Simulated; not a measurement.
# C₂H₄SSi: one molecule under many settings

How do the results and run time of C₂H₄SSi respond when the settings are drawn wide?

Program: an electronic-structure code, Gaussian basis. Level of theory: the settings change from run to run. These are calculated values, not measurements.

**1. The geometry**

An earlier PBE0-D4 in a triple-zeta def2 set relaxation fixed the geometry.

SMILES `[SiH3]C1=CS1`, 8 atoms, charge 0, spin multiplicity 1.

Atoms are counted from 1 here; the program's logs count them from 0.

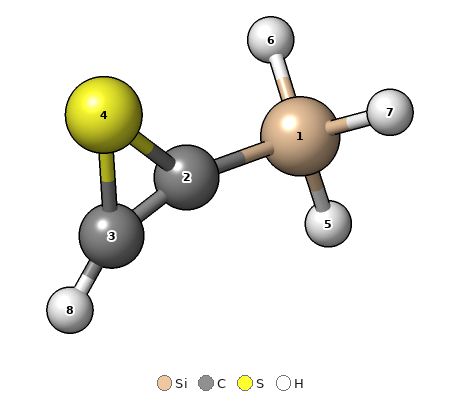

The structure; silicon light orange, carbon grey, sulfur yellow, hydrogen white; atoms are numbered from 1 in the order of the file.

As a file:

```
Si    0.04062    1.23139   -0.37062
C     0.05348   -0.51318    0.19067
C    -0.27692   -1.74783    0.27870
S     1.06765   -1.53071    1.43482
H    -1.02384    1.39611   -1.39163
H    -0.22031    2.10203    0.80119
H     1.36968    1.55180   -0.94524
H    -0.91827   -2.54670   -0.05369
```

**2. r2SCANh/x2c-TZVPPall**

Options: charge -1, multiplicity 2, restricted open-shell orbitals, high accuracy.

Contents of in.yaml:

```yaml
crystal:
  periodic: [false, false, false]
  atoms:
    - {symbol: Si, position_ang: [0.040621, 1.231386, -0.370621]}
    - {symbol: C, position_ang: [0.053478, -0.513184, 0.190672]}
    - {symbol: C, position_ang: [-0.276919, -1.747834, 0.278698]}
    - {symbol: S, position_ang: [1.067654, -1.530706, 1.434819]}
    - {symbol: H, position_ang: [-1.023836, 1.396112, -1.391630]}
    - {symbol: H, position_ang: [-0.220306, 2.102029, 0.801190]}
    - {symbol: H, position_ang: [1.369682, 1.551798, -0.945235]}
    - {symbol: H, position_ang: [-0.918274, -2.546701, -0.053692]}
basis:
  gaussian: {orbitals: x2c-TZVPPall}
total_charge: -1
magnetization: {spin_polarized: false, initial_magnetization: 1}
hamiltonian: {xc: {name: r2SCANh}}
accuracy: high
output: {forces: true}
```

Launch:

```
$ dft run in.yaml --threads 2 --pin off --events-out ev --progress --plain --max-ram 4352MiB
```

Standard output, cut to the lines that bear on the results:

```text
Functional definition: r2SCANh
  name "r2SCANh"
  cite "Bursch, Neugebauer, Ehlert & Grimme, J. Chem. Phys. 156, 134105 (2022) doi:10.1063/5.0086040"
  cite "Furness, Kaplan, Ning, Perdew & Sun, J. Phys. Chem. Lett. 11, 8208 (2020) doi:10.1021/acs.jpclett.0c02405"
  cite "Furness, Kaplan, Ning, Perdew & Sun, J. Phys. Chem. Lett. 11, 9248 (2020) doi:10.1021/acs.jpclett.0c03077"
  parent r2scan
[...]
3422 factors; integrals over basis functions are off by at most 2.3e-8 eV
[...]
mean field -20894.08272356 eV, -767.8433775728 hartree, gradient 2.4e-8 eV, S^2 0.750000; 5 other end points of the search recorded, 0 dependent functions left out
[...]
reference -20894.08272619 eV, -767.8433776695 hartree; 24, 23 occupied and 178, 179 virtual orbitals, 3422 factors
Total energy: -20894.08272619 eV, -767.8433776695 hartree
Relativity: scalar
Atom 0 at     0.040621     1.231386    -0.370621 Å, force     0.109302    -2.871436     1.004340 eV/Å
Atom 1 at     0.053478    -0.513184     0.190672 Å, force     0.805138     5.259855    -0.923305 eV/Å
Atom 2 at    -0.276919    -1.747834     0.278698 Å, force    -1.659310    -4.514218    -0.089461 eV/Å
Atom 3 at     1.067654    -1.530706     1.434819 Å, force     0.177781     0.206274     0.096993 eV/Å
Atom 4 at    -1.023836     1.396112    -1.391630 Å, force    -0.078634     0.185091    -0.130038 eV/Å
Atom 5 at    -0.220306     2.102029     0.801190 Å, force     0.119474     0.852070     0.004220 eV/Å
Atom 6 at     1.369682     1.551798    -0.945235 Å, force     0.274311     0.798714    -0.165987 eV/Å
Atom 7 at    -0.918274    -2.546701    -0.053692 Å, force     0.251938     0.083651     0.203237 eV/Å
Dipole moment:    -0.140404     0.186370    -0.186575 e Å
```

Run time: 91 s. Hardware: 2 threads of Arm Neoverse V1, shared host; peak memory 1.4 GiB.

Largest force 5.401 eV/Å.

**3. wPBEh/STO-3G**

in.yaml, as its differences from that of step 2:

```diff
@@ -12,7 +12,3 @@
 basis:
-  gaussian: {orbitals: x2c-TZVPPall}
-total_charge: -1
-magnetization: {spin_polarized: false, initial_magnetization: 1}
-hamiltonian: {xc: {name: r2SCANh}}
-accuracy: high
-output: {forces: true}
+  gaussian: {orbitals: STO-3G}
+hamiltonian: {xc: {name: wPBEh}}
```

The command is unchanged.

Standard output, cut to the lines that bear on the results:

```text
Functional definition: wPBEh
  name "wPBEh"
  cite "Heyd, Scuseria & Ernzerhof, J. Chem. Phys. 118, 8207 (2003) doi:10.1063/1.1564060"
  cite "Krukau, Vydrov, Izmaylov & Scuseria, J. Chem. Phys. 125, 224106 (2006) doi:10.1063/1.2404663"
  cite "Heyd & Scuseria, J. Chem. Phys. 120, 7274 (2004) doi:10.1063/1.1668634"
  cite "Ernzerhof & Perdew, J. Chem. Phys. 109, 3313 (1998) doi:10.1063/1.476928"
  cite "Perdew, Burke & Ernzerhof, Phys. Rev. Lett. 77, 3865 (1996) doi:10.1103/PhysRevLett.77.3865"
  parent pbe
[...]
380 factors; integrals over basis functions are off by at most 3.9e-5 eV
65 factors; integrals over basis functions are off by at most 2.0e-7 eV
[...]
mean field -20604.04532808 eV, -757.1846998834 hartree, gradient 1.4e-5 eV, S^2 0.000000; 0 other end points of the search recorded, 0 dependent functions left out
reference -20604.04534817 eV, -757.1847006217 hartree; 23, 23 occupied and 9, 9 virtual orbitals, 380 factors
Total energy: -20604.04534817 eV, -757.1847006217 hartree
```

Wall time 0.65 s (2 threads of Arm Neoverse V1, shared host).

**4. rPW86-PBE/def2-mTZVP**

Options: charge -1, multiplicity 2, restricted open-shell orbitals, atoms shaken by 0.08 Å, density fitting with cc-pVTZ-jkfit, finite nuclei, high accuracy.

Contents of in.yaml:

```yaml
crystal:
  periodic: [false, false, false]
  atoms:
    - {symbol: Si, position_ang: [0.228584, 1.209511, -0.442015]}
    - {symbol: C, position_ang: [0.022829, -0.478884, 0.367287]}
    - {symbol: C, position_ang: [-0.302776, -1.723867, 0.333371]}
    - {symbol: S, position_ang: [1.103587, -1.465139, 1.398889]}
    - {symbol: H, position_ang: [-1.025652, 1.293377, -1.346314]}
    - {symbol: H, position_ang: [-0.289350, 2.155008, 0.824850]}
    - {symbol: H, position_ang: [1.360917, 1.564786, -0.921827]}
    - {symbol: H, position_ang: [-0.861163, -2.582956, 0.027486]}
basis:
  gaussian: {orbitals: def2-mTZVP, fitting: {mean_field: cc-pVTZ-jkfit}, nuclear_model: gaussian}
total_charge: -1
magnetization: {spin_polarized: false, initial_magnetization: 1}
hamiltonian: {xc: {name: rPW86-PBE}}
accuracy: high
```

The command is unchanged.

Standard output:

```text
Functional definition: rPW86-PBE
  name "rPW86-PBE"
  cite "Murray, Lee & Langreth, J. Chem. Theory Comput. 5, 2754 (2009) doi:10.1021/ct900365q"
  cite "Perdew, Burke & Ernzerhof, Phys. Rev. Lett. 77, 3865 (1996) doi:10.1103/PhysRevLett.77.3865"
  parent pbe
  exchange = rpw86_x
  correlation = pbe_c
520 factors; integrals over basis functions are off by at most 1.7e-1 eV
mean field evaluation 1: about -20863.6681 eV, gradient 5.5e1 eV
mean field evaluation 2: about -20863.6688 eV, gradient 5.5e1 eV
mean field evaluation 4: about -20869.8511 eV, gradient 1.7e1 eV
mean field evaluation 8: about -20871.4147 eV, gradient 8.0e-1 eV
mean field evaluation 16: about -20871.4169 eV, gradient 3.1e-4 eV
mean field evaluation 32: about -20870.4945 eV, gradient 5.9e0 eV
mean field evaluation 64: about -20854.6793 eV, gradient 4.0e1 eV
mean field -20871.41692063 eV, -767.0104246787 hartree, gradient 6.4e-8 eV, S^2 0.750000; 8 other end points of the search recorded, 0 dependent functions left out
reference -20871.41693397 eV, -767.0104251688 hartree; 24, 23 occupied and 70, 71 virtual orbitals, 520 factors
Total energy: -20871.41693397 eV, -767.0104251688 hartree
```

Run time: 21 s. Hardware: 2 threads of Arm Neoverse V1, shared host; peak memory 0.47 GiB.

**5. PBE0/ANO-RCC-VTZP**

Set apart from the defaults: atoms shaken by 0.15 Å, D4 dispersion, the search for lower states set to full.

Contents of in.yaml:

```yaml
crystal:
  periodic: [false, false, false]
  atoms:
    - {symbol: Si, position_ang: [0.243131, 1.319520, -0.409701]}
    - {symbol: C, position_ang: [0.157342, -0.708688, 0.368323]}
    - {symbol: C, position_ang: [-0.361847, -1.529348, 0.249555]}
    - {symbol: S, position_ang: [1.020799, -1.563110, 1.464247]}
    - {symbol: H, position_ang: [-1.011608, 1.454576, -1.482849]}
    - {symbol: H, position_ang: [-0.237411, 2.007390, 0.909840]}
    - {symbol: H, position_ang: [1.173745, 1.583157, -0.826710]}
    - {symbol: H, position_ang: [-0.786482, -2.330190, -0.088673]}
basis:
  gaussian: {orbitals: ANO-RCC-VTZP}
hamiltonian: {xc: {name: PBE0}, dispersion: d4}
scf: {lower_state_search: full}
```

Same command.

Standard output:

```text
Functional definition: PBE0
  name "PBE0"
  cite "Adamo & Barone, J. Chem. Phys. 110, 6158 (1999) doi:10.1063/1.478522"
  cite "Perdew, Burke & Ernzerhof, Phys. Rev. Lett. 77, 3865 (1996) doi:10.1103/PhysRevLett.77.3865"
  parent pbe
  parameter a = 0.25
  parameter kappa = 0.804
  parameter beta = 0.06672455060314922
  exchange = (1 - a)*pbe_x(kappa = kappa, mu = beta*pi^2/3) + a*exact_x
  correlation = pbe_c(beta = beta)
1391 factors; their error is unknown
mean field evaluation 1: about -20865.4802 eV, gradient 7.7e1 eV
mean field evaluation 2: about -20847.1538 eV, gradient 1.1e2 eV
mean field evaluation 4: about -20877.1700 eV, gradient 5.4e0 eV
mean field evaluation 8: about -20877.2494 eV, gradient 7.4e-2 eV
mean field evaluation 16: about -20877.3968 eV, gradient 3.3e-5 eV
mean field -20877.39677766 eV, -767.2301803710 hartree, gradient 3.3e-5 eV, S^2 0.000000; 0 other end points of the search recorded, 0 dependent functions left out
reference -20877.39682392 eV, -767.2301820711 hartree; 23, 23 occupied and 161, 161 virtual orbitals, 1391 factors
Total energy: -20877.56104285 eV, -767.2362170057 hartree
Relativity: scalar
```

Run time: 6.5 s. Hardware: 2 threads of Arm Neoverse V1, shared host.

**6. HSE06/6-31G**

Set apart from the defaults: unrestricted orbitals, finite nuclei, the search for lower states set to full.

Contents of in.yaml:

```yaml
crystal:
  periodic: [false, false, false]
  atoms:
    - {symbol: Si, position_ang: [0.040621, 1.231386, -0.370621]}
    - {symbol: C, position_ang: [0.053478, -0.513184, 0.190672]}
    - {symbol: C, position_ang: [-0.276919, -1.747834, 0.278698]}
    - {symbol: S, position_ang: [1.067654, -1.530706, 1.434819]}
    - {symbol: H, position_ang: [-1.023836, 1.396112, -1.391630]}
    - {symbol: H, position_ang: [-0.220306, 2.102029, 0.801190]}
    - {symbol: H, position_ang: [1.369682, 1.551798, -0.945235]}
    - {symbol: H, position_ang: [-0.918274, -2.546701, -0.053692]}
basis:
  gaussian: {orbitals: 6-31G, nuclear_model: gaussian}
magnetization: {spin_polarized: true, initial_magnetization: 0}
hamiltonian: {xc: {name: HSE06}}
scf: {lower_state_search: full}
output: {forces: true}
```

Launched as before.

Standard output, cut to the lines that bear on the results:

```text
Functional definition: HSE06
  name "HSE06"
  cite "Heyd, Scuseria & Ernzerhof, J. Chem. Phys. 118, 8207 (2003) doi:10.1063/1.1564060"
  cite "Krukau, Vydrov, Izmaylov & Scuseria, J. Chem. Phys. 125, 224106 (2006) doi:10.1063/1.2404663"
  cite "Heyd & Scuseria, J. Chem. Phys. 120, 7274 (2004) doi:10.1063/1.1668634"
  cite "Ernzerhof & Perdew, J. Chem. Phys. 109, 3313 (1998) doi:10.1063/1.476928"
  cite "Perdew, Burke & Ernzerhof, Phys. Rev. Lett. 77, 3865 (1996) doi:10.1103/PhysRevLett.77.3865"
  parent pbe
[...]
  # The whole range is PBE's own exchange, as in plane waves. The composition of these papers is wPBEh.
[...]
662 factors; integrals over basis functions are off by at most 2.0e-4 eV
100 factors; integrals over basis functions are off by at most 4.9e-7 eV
[...]
mean field -20835.66291171 eV, -765.6964890859 hartree, gradient 1.6e-5 eV, S^2 0.000000; 0 other end points of the search recorded, 0 dependent functions left out
[...]
reference -20835.66294559 eV, -765.6964903308 hartree; 23, 23 occupied and 29, 29 virtual orbitals, 662 factors
Total energy: -20835.66294559 eV, -765.6964903308 hartree
Atom 0 at     0.040621     1.231386    -0.370621 Å, force    -0.046277     0.175247    -0.097460 eV/Å
Atom 1 at     0.053478    -0.513184     0.190672 Å, force    -0.572617     0.963781    -0.825044 eV/Å
Atom 2 at    -0.276919    -1.747834     0.278698 Å, force    -1.778043    -0.991850    -1.306636 eV/Å
Atom 3 at     1.067654    -1.530706     1.434819 Å, force     2.340990    -0.602372     2.321656 eV/Å
Atom 4 at    -1.023836     1.396112    -1.391630 Å, force    -0.223661     0.062447    -0.223311 eV/Å
Atom 5 at    -0.220306     2.102029     0.801190 Å, force    -0.051295     0.206671     0.233514 eV/Å
Atom 6 at     1.369682     1.551798    -0.945235 Å, force     0.274808     0.093914    -0.124685 eV/Å
Atom 7 at    -0.918274    -2.546701    -0.053692 Å, force     0.056095     0.092161     0.021965 eV/Å
Dipole moment:    -0.354382     0.116488    -0.359416 e Å
```

Run time: 2.3 s. Hardware: 2 threads of Arm Neoverse V1, shared host.

Largest force 3.352 eV/Å, dipole 2.49 D, ⟨S²⟩ 0.000.

**7. B3LYP/def2-TZVP**

This run has a grid of angular degree 23, high accuracy, the search for lower states set to light.

in.yaml, as its differences from that of step 6:

```diff
@@ -12,6 +12,5 @@
 basis:
-  gaussian: {orbitals: 6-31G, nuclear_model: gaussian}
-magnetization: {spin_polarized: true, initial_magnetization: 0}
-hamiltonian: {xc: {name: HSE06}}
-scf: {lower_state_search: full}
-output: {forces: true}
+  gaussian: {orbitals: def2-TZVP, final_grid: {core_spheres: 8, valence_spheres: 7, degree: 23}}
+hamiltonian: {xc: {name: B3LYP}}
+accuracy: high
+scf: {lower_state_search: light}
```

Same command.

Standard output, cut to the lines that bear on the results:

```text
Functional definition: B3LYP
  name "B3LYP"
  cite "Stephens, Devlin, Chabalowski & Frisch, J. Phys. Chem. 98, 11623 (1994) doi:10.1021/j100096a001"
  cite "Becke, Phys. Rev. A 38, 3098 (1988) doi:10.1103/PhysRevA.38.3098"
  cite "Lee, Yang & Parr, Phys. Rev. B 37, 785 (1988) doi:10.1103/PhysRevB.37.785"
  cite "Vosko, Wilk & Nusair, Can. J. Phys. 58, 1200 (1980) doi:10.1139/p80-159"
[...]
2839 factors; integrals over basis functions are off by at most 4.0e-9 eV
[...]
mean field -20852.03373286 eV, -766.2981056664 hartree, gradient 1.5e-8 eV, S^2 0.000000; 0 other end points of the search recorded, 0 dependent functions left out
reference -20852.03377164 eV, -766.2981070916 hartree; 23, 23 occupied and 137, 137 virtual orbitals, 2839 factors
Total energy: -20852.03377164 eV, -766.2981070916 hartree
```

Wall time 6.5 s (2 threads of Arm Neoverse V1, shared host); peak memory 0.65 GiB.

**8. revPBE/def2-mTZVP**

in.yaml, as its differences from that of step 7:

```diff
@@ -12,5 +12,3 @@
 basis:
-  gaussian: {orbitals: def2-TZVP, final_grid: {core_spheres: 8, valence_spheres: 7, degree: 23}}
-hamiltonian: {xc: {name: B3LYP}}
-accuracy: high
-scf: {lower_state_search: light}
+  gaussian: {orbitals: def2-mTZVP}
+hamiltonian: {xc: {name: revPBE}}
```

The command is unchanged.

Standard output:

```text
Functional definition: revPBE
  name "revPBE"
  cite "Zhang & Yang, Phys. Rev. Lett. 80, 890 (1998) doi:10.1103/PhysRevLett.80.890"
  cite "Perdew, Burke & Ernzerhof, Phys. Rev. Lett. 77, 3865 (1996) doi:10.1103/PhysRevLett.77.3865"
  parameter kappa = 1.245
  parameter beta = 0.06672455060314922
  exchange = pbe_x(kappa = kappa, mu = beta*pi^2/3)
  correlation = pbe_c(beta = beta)
984 factors; their error is unknown
mean field evaluation 1: about -20835.9111 eV, gradient 6.4e1 eV
mean field evaluation 2: about -20804.2503 eV, gradient 1.2e2 eV
mean field evaluation 4: about -20845.3434 eV, gradient 1.7e1 eV
mean field evaluation 8: about -20846.1327 eV, gradient 1.4e-1 eV
mean field evaluation 16: about -20846.1055 eV, gradient 1.1e-4 eV
mean field -20846.10552710 eV, -766.0802481229 hartree, gradient 9.9e-6 eV, S^2 0.000000; 0 other end points of the search recorded, 0 dependent functions left out
reference -20846.10557791 eV, -766.0802499903 hartree; 23, 23 occupied and 71, 71 virtual orbitals, 984 factors
Total energy: -20846.10557791 eV, -766.0802499903 hartree
```

Wall time 1.2 s (2 threads of Arm Neoverse V1, shared host).

**9. B3LYP/def2-mTZVP**

Set apart from the defaults: finite nuclei.

in.yaml, as its differences from that of step 8:

```diff
@@ -12,3 +12,4 @@
 basis:
-  gaussian: {orbitals: def2-mTZVP}
-hamiltonian: {xc: {name: revPBE}}
+  gaussian: {orbitals: def2-mTZVP, nuclear_model: gaussian}
+hamiltonian: {xc: {name: B3LYP}}
+output: {forces: true}
```

Launched as before.

Standard output, cut to the lines that bear on the results:

```text
Functional definition: B3LYP
  name "B3LYP"
  cite "Stephens, Devlin, Chabalowski & Frisch, J. Phys. Chem. 98, 11623 (1994) doi:10.1021/j100096a001"
  cite "Becke, Phys. Rev. A 38, 3098 (1988) doi:10.1103/PhysRevA.38.3098"
  cite "Lee, Yang & Parr, Phys. Rev. B 37, 785 (1988) doi:10.1103/PhysRevB.37.785"
  cite "Vosko, Wilk & Nusair, Can. J. Phys. 58, 1200 (1980) doi:10.1139/p80-159"
[...]
869 factors; integrals over basis functions are off by at most 9.3e-4 eV
[...]
mean field -20851.28538787 eV, -766.2706044954 hartree, gradient 6.7e-5 eV, S^2 0.000000; 0 other end points of the search recorded, 0 dependent functions left out
[...]
reference -20851.28565083 eV, -766.2706141588 hartree; 23, 23 occupied and 71, 71 virtual orbitals, 869 factors
Total energy: -20851.28565083 eV, -766.2706141588 hartree
Atom 0 at     0.040621     1.231386    -0.370621 Å, force    -0.013857     0.216579    -0.080990 eV/Å
Atom 1 at     0.053478    -0.513184     0.190672 Å, force    -0.359554     0.018057    -0.333083 eV/Å
Atom 2 at    -0.276919    -1.747834     0.278698 Å, force    -0.410738     0.042568    -0.387288 eV/Å
Atom 3 at     1.067654    -1.530706     1.434819 Å, force     0.773649    -0.300159     0.799060 eV/Å
Atom 4 at    -1.023836     1.396112    -1.391630 Å, force     0.042278     0.014446     0.033933 eV/Å
Atom 5 at    -0.220306     2.102029     0.801190 Å, force     0.012027    -0.016976    -0.057709 eV/Å
Atom 6 at     1.369682     1.551798    -0.945235 Å, force    -0.057877     0.007310     0.019063 eV/Å
Atom 7 at    -0.918274    -2.546701    -0.053692 Å, force     0.014072     0.018175     0.007015 eV/Å
Dipole moment:    -0.328828     0.078644    -0.324221 e Å
```

Run time: 1.9 s. Hardware: 2 threads of Arm Neoverse V1, shared host.

Largest force 1.152 eV/Å, dipole 2.25 D.

**10. RPA/aug-pcseg-2**

This run has multiplicity 3, density fitting with def2-universal-jkfit.

in.yaml, as its differences from that of step 9:

```diff
@@ -12,4 +12,5 @@
 basis:
-  gaussian: {orbitals: def2-mTZVP, nuclear_model: gaussian}
-hamiltonian: {xc: {name: B3LYP}}
-output: {forces: true}
+  gaussian: {orbitals: aug-pcseg-2, fitting: {mean_field: def2-universal-jkfit}}
+magnetization: {spin_polarized: true, initial_magnetization: 2}
+hamiltonian: {xc: {name: HF}}
+correlation: {method: rpa}
```

Launched as before.

Standard output:

```text
Functional definition: HF
  name "HF"
  cite "Fock, Z. Phys. 61, 126 (1930) doi:10.1007/BF01340294"
  parent pbe
  exchange = exact_x
  correlation = 0
478 factors; integrals over basis functions are off by at most 1.2e0 eV
mean field evaluation 1: about -20796.6364 eV, gradient 2.4e1 eV
mean field evaluation 2: about -20798.5945 eV, gradient 1.8e1 eV
mean field evaluation 4: about -20800.3851 eV, gradient 8.0e-1 eV
mean field evaluation 8: about -20800.4017 eV, gradient 4.3e-5 eV
mean field evaluation 16: about -20799.0085 eV, gradient 7.0e0 eV
mean field evaluation 32: about -20799.9454 eV, gradient 7.1e-1 eV
mean field -20800.40171831 eV, -764.4006641293 hartree, gradient 2.5e-6 eV, S^2 2.039044; 6 other end points of the search recorded, 0 dependent functions left out
12 core orbitals not correlated: weight in the atoms' cores, before any rotation towards them, 1.000 or more for the frozen orbitals, at most 0.000 for the correlated occupied ones
reference -20800.40171831 eV, -764.4006641293 hartree; 12, 10 occupied and 260, 262 virtual orbitals, 478 factors
Total energy: -20819.59347920 eV, -765.1059483332 hartree
```

Run time: 19 s. Hardware: 2 threads of Arm Neoverse V1, shared host.

⟨S²⟩ 2.039.

**11. All runs side by side**

```
               level  charge  multiplicity  geometry  functions  energy (eV)    time
r2SCANh/x2c-TZVPPall      -1             2   relaxed        202   -20894.083    91 s
        wPBEh/STO-3G       0             1   relaxed         32   -20604.045  0.65 s
rPW86-PBE/def2-mTZVP      -1             2    shaken         94   -20871.417    21 s
   PBE0/ANO-RCC-VTZP       0             1    shaken        184   -20877.561   6.5 s
         HSE06/6-31G       0             1   relaxed         52   -20835.663   2.3 s
     B3LYP/def2-TZVP       0             1   relaxed        160   -20852.034   6.5 s
   revPBE/def2-mTZVP       0             1   relaxed         94   -20846.106   1.2 s
    B3LYP/def2-mTZVP       0             1   relaxed         94   -20851.286   1.9 s
     RPA/aug-pcseg-2       0             3   relaxed        284   -20819.593    19 s
```

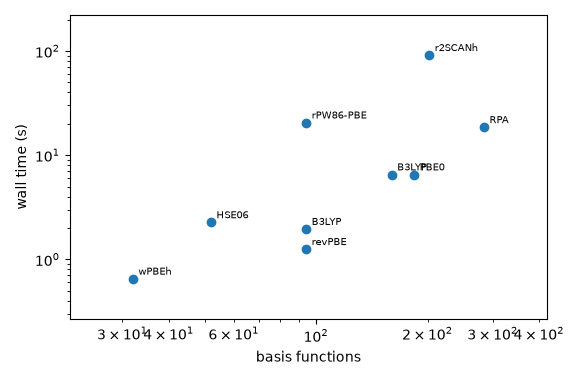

Wall time against the number of basis functions (shared host).

**12. Summary of results**

| quantity | value |
| --- | --- |
| runs | 9 |
| quickest | wPBEh/STO-3G, 0.65 s |
| slowest | r2SCANh/x2c-TZVPPall, 91 s |
| spread of total energies, same state and geometry | 248.0 eV |
| dipole, same state and geometry | 2.25 to 2.49 D |

In words: Run time spans a factor of 140, from wPBEh/STO-3G to r2SCANh/x2c-TZVPPall. The jobs differ in tasks and options as well as level. The totals spread over 248 eV; they can't be compared across methods or bases. At the PBE0-D4/def2-TZVP geometry and in the same state, runs without warnings or point charges leave forces up to 3.35 eV/Å (HSE06/6-31G).
